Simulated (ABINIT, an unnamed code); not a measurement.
# SrCl2 (Fm-3m): G0W0 with ABINIT, start to end, part 3 of 3

Aim: the G0W0 gap of SrCl2 (Fm-3m) on PBE, step by step.

ABINIT 10.8.3.22 (patched build); PBE and many-body steps on it, plane waves. Known limits of the many-body steps: not at the basis limit; no spin-orbit coupling; coarse k mesh.

So far. Step 4 (Empty states on the mesh, 2×2×2 mesh, 163 bands): On this mesh the gap is 5.343 eV. Step 5 (Screening, 2×2×2 mesh, 149 bands, screening to 176.9 eV): Local fields lower ε∞ by 15 %. On a Γ-centred mesh this coarse the value itself is usually too large, while a short band sum pulls it down.

### Step 6. Self-energy, 2×2×2 mesh, 149 bands, screening to 176.9 eV

The self-energy is evaluated for the states that the input lists, and the levels follow from it, in one-shot runs by the linearised quasiparticle equation.

This step: G0W0 on PBE, plane waves, norm-conserving pseudopotentials.

Input file run.abi:

```
acell 3*1.0 Angstrom
rprim 
  -0.000000000000 3.488350000000 3.488350000000
  3.488350000000 0.000000000000 3.488350000000
  3.488350000000 3.488350000000 -0.000000000000
ntypat 2
znucl 38 17
natom 3
typat 1 2 2
xred 
  0.000000000000 0.000000000000 0.000000000000
  0.250000000000 0.250000000000 0.250000000000
  0.750000000000 0.750000000000 0.750000000000
pp_dirpath "pseudos"
pseudos "Sr.upf, Cl.upf"
ecut 28
ngkpt 2 2 2
nshiftk 1
shiftk 0 0 0
kptopt 1
chksymbreak 0
istwfk *1
occopt 1
irdwfk 1
optdriver 4
nband 149
gwcalctyp 0
ecutsigx 28
symsigma 1
nkptgw 2
kptgw 
  0.5000000000 0.5000000000 0.0000000000
  0.0000000000 0.0000000000 0.0000000000
bdgw 
  10 14
  10 15
ecuteps 6.5
irdscr 1
ppmodel 1
indata_prefix "in"
outdata_prefix "out"
tmpdata_prefix "tmp"
```

On the command line:

```sh
> abinit run.abi > log
```

Numbers of over 12 decimals in the logs are rounded to 6 here.

Log:

```text
.Version 10.8.3.22 of ABINIT. v10.8.2 released Aug 2026.

 Symmetries : space group Fm -3 m (#225); Bravais cF (face-center cubic)
[... echo of the input left out ...]
== DATASET  1 ==================================================================
-   mpi_nproc: 1, omp_nthreads: -1 (-1 if OMP is not activated)

--- !DatasetInfo
iteration_state: {dtset: 1, }
dimensions: {natom: 3, nkpt: 3, mband: 149, nsppol: 1, nspinor: 1, nspden: 1, mpw: 4088, }
cutoff_energies: {ecut:  28.0, pawecutdg:  -1.0, }
electrons: {nelect:   2.40000000E+01, charge:   0.00000000E+00, occopt:   1.00000000E+00, tsmear:   1.00000000E-02, }

 SIGMA: Calculation of the GW corrections

 Based on a program developped by R.W. Godby, V. Olevano, G. Onida, and L. Reining.
 Incorporated in ABINIT by V. Olevano, G.-M. Rignanese, and M. Torrent.
.Using double precision arithmetic ; gwpc =  8

[... cell and pseudopotentials left out ...]
--------------------------------------------------------------------------------

 ==== K-mesh for the wavefunctions ====
 Number of points in the irreducible wedge :     3
[... list of points left out ...]
 Together with 48 symmetry operations and time-reversal symmetry
 yields     8 points in the full Brillouin Zone.

 ==== Q-mesh for screening function ====
 Number of points in the irreducible wedge :     3
[... list of points left out ...]
 Together with 48 symmetry operations and time-reversal symmetry
 yields     8 points in the full Brillouin Zone.

 vcoul_init : cutoff-mode = AUXILIARY_FUNCTION
 q-points for optical limit:   1
     1)      0.000010    0.000020    0.000030
 setmesh: FFT mesh size selected  =    45x   45x   45
          total number of points  =        91125

 Number of electrons calculated from density =   24.0000; Expected =   24.0000
 average of density, n =  0.041891
 r_s =    1.7862
 omega_plasma =   19.7432 [eV]

 === KS Band Gaps ===
  >>>> For spin  1
   Minimum direct gap =   5.5119 [eV], located at k-point      :   0.5000  0.5000  0.0000
   Fundamental gap    =   5.3429 [eV], Top of valence bands at :   0.5000  0.5000  0.0000
                                       Bottom of conduction at :   0.0000  0.0000  0.0000
 SIGMA fundamental parameters:
 PLASMON POLE MODEL  1
 number of plane-waves for SigmaX                 4015
 number of plane-waves for SigmaC and W            459
 number of plane-waves for wavefunctions          4015
 number of bands                                   149
 number of independent spin polarizations            1
 number of spinorial components                      1
 number of k-points in IBZ                           3
 number of q-points in IBZ                           3
 number of symmetry operations                      48
 number of k-points in BZ                            8
 number of q-points in BZ                            8
 number of frequencies for dSigma/dE                 9
 frequency step for dSigma/dE [eV]                0.25
 number of omega for Sigma on real axis              0
 max omega for Sigma on real axis  [eV]           0.00
 zcut for avoiding poles [eV]                     0.10

 EPSILON^-1 parameters (SCR file):
 dimension of the eps^-1 matrix on file            459
 dimension of the eps^-1 matrix used               459
 number of plane-waves for wavefunctions          4015
 number of bands                                   149
 number of q-points in IBZ                           3
 number of frequencies                               2
 number of real frequencies                          1
 number of imag frequencies                          1

 matrix elements of self-energy operator (all in [eV])

 Perturbative Calculation

--- !SelfEnergy_ee
iteration_state: {dtset: 1, }
kpoint     : [   0.500,    0.500,    0.000, ]
spin       : 1
KS_gap     :    5.512
QP_gap     :    7.892
Delta_QP_KS:    2.380
data: !SigmaeeData |
     Band     E0 <VxcDFT>   SigX SigC(E0)      Z dSigC/dE  Sig(E)    E-E0       E
       10   1.271 -14.390 -18.136   2.127   0.808  -0.238 -15.698  -1.308  -0.036
       11   1.271 -14.390 -18.136   2.127   0.808  -0.238 -15.698  -1.308  -0.036
       12   1.668 -14.805 -18.519   2.122   0.807  -0.239 -16.090  -1.285   0.383
       13   7.179  -8.452  -4.054  -3.126   0.861  -0.162  -7.357   1.096   8.275
       14   8.722 -11.003  -5.545  -3.495   0.850  -0.176  -9.334   1.669  10.391

--- !SelfEnergy_ee
iteration_state: {dtset: 1, }
kpoint     : [   0.000,    0.000,    0.000, ]
spin       : 1
KS_gap     :    5.677
QP_gap     :    7.768
Delta_QP_KS:    2.091
data: !SigmaeeData |
     Band     E0 <VxcDFT>   SigX SigC(E0)      Z dSigC/dE  Sig(E)    E-E0       E
       10   1.333 -14.472 -18.305   2.171   0.807  -0.239 -15.813  -1.341  -0.007
       11   1.333 -14.472 -18.305   2.171   0.807  -0.239 -15.813  -1.341  -0.007
       12   1.333 -14.472 -18.305   2.171   0.807  -0.239 -15.813  -1.341  -0.007
       13   7.010  -7.720  -3.616  -3.232   0.861  -0.162  -6.970   0.750   7.761
       14   7.776  -9.730  -4.691  -3.314   0.856  -0.168  -8.253   1.476   9.252
       15   7.776  -9.730  -4.691  -3.314   0.856  -0.168  -8.253   1.476   9.252

== END DATASET(S) ==============================================================
================================================================================

 -outvars: echo values of variables after computation  --------
           etotal      0.0000000000E+00
            nband         149
             nkpt           3
          spgroup         225
 [... the other variables as echoed above ...]

 Calculation completed.
```

Numbers from this step:

| Item | Value |
| --- | --- |
| G0W0 gap on the points computed | 7.378 eV |
| starting gap on the mesh | 5.343 eV |
| k of the valence top | 0.5, 0.5, 0 |
| k of the conduction bottom | 0, 0, 0 |
| Z at the valence top | 0.807 |
| Z at the conduction bottom | 0.861 |
| least direct G0W0 gap on the computed points | 7.768 eV |

The gap on the mesh goes from 5.34 eV to 7.38 eV, a correction of +2.04 eV.

Limits: finite bands, cutoff and mesh; no spin-orbit coupling; coarse k mesh. v1 is the top filled band, c1 the lowest empty one. The levels before and after the correction (eV, zero at the valence-band top of each column):

```csv
,conduction bottom,valence top
Kohn-Sham,5.34,0.00
G0W0,7.38,0.00
```

```csv
,level,energy (eV)
Kohn-Sham,(0.5 0.5 0) v3-v2,-0.396
Kohn-Sham,(0.5 0.5 0) v1,0.000
Kohn-Sham,(0.5 0.5 0) c1,5.512
Kohn-Sham,(0.5 0.5 0) c2,7.054
Kohn-Sham,Γ v3-v1,-0.334
Kohn-Sham,Γ c1,5.343
Kohn-Sham,Γ c2-c3,6.108
G0W0,(0.5 0.5 0) v3-v2,-0.419
G0W0,(0.5 0.5 0) v1,0.000
G0W0,(0.5 0.5 0) c1,7.892
G0W0,(0.5 0.5 0) c2,10.008
G0W0,Γ v3-v1,-0.390
G0W0,Γ c1,7.378
G0W0,Γ c2-c3,8.869
```

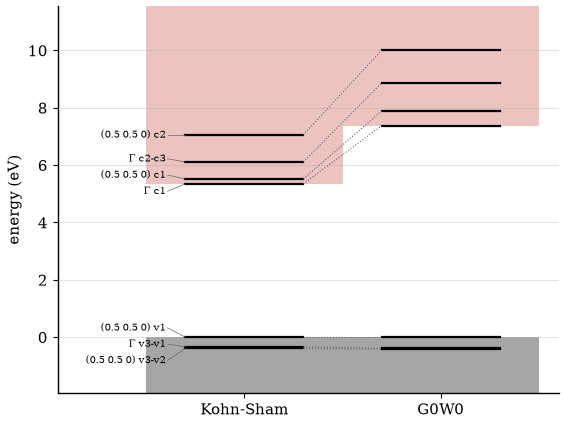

Levels before and after the correction. Shaded: valence and conduction bands.

### Step 8. Outcome

| Property | Result |
| --- | --- |
| PBE gap | 5.34 eV, indirect |
| G0W0 gap on the mesh | 7.38 eV |
| GW settings | 2×2×2 mesh, 149 bands, screening to 176.9 eV, Godby-Needs plasmon pole |
| known limits | not at the basis limit; no spin-orbit coupling; coarse k mesh |

In words: G0W0 moves the gap on the mesh from 5.34 eV to 7.38 eV (+2.04 eV), with Z of 0.81 and 0.86 at the edges. Local fields lower the RPA ε∞ on this mesh from 3.37 to 2.87; a Γ-centred mesh this coarse tends to raise both, most where the direct gap is narrow, while a short band sum lowers them. Only 2 of the mesh's irreducible points were corrected, so a valley elsewhere could overtake. Bands and cutoff are finite, so the gap is not at the basis limit. The miss can reach some tenths of an eV and take either sign; the mesh is an error of its own. In the G0W0 run levels were corrected at 2 k points alone, so a gap called «on the mesh» is the least over those, and an edge elsewhere would be missed. The 2×2×2 mesh is coarse for this cell, which bears on the long-range parts of exchange and screening. The many-body steps are scalar-relativistic: spin-orbit coupling is not in them.

[Paths, hosts, dates, memory and timing lines, banners, echoed tables and standing remarks are left out of the program output.]

[Logs are printed without paths, hosts, clocks, repeated set-up lines and the standing remarks that a program may print on its own settings, such as how far it seeks lower states.]

[Runs of the session that timed out or met a known fault of the program may be left out.]

[Hosts, paths, dates, database ids (printed as entryN), source tags and the programs' standing remarks are cut or masked in the printed files.]

[G0W0 gaps are taken among the corrected bands and points alone; a level outside them can change the order at an edge.]

[Where the unnamed code stands beside ABINIT at settings called matched, ABINIT's density can come from a denser mesh and the files from another edition; pairs whose starting gaps differed by over 0.03 eV were left out, so agreement reads better than it is.]
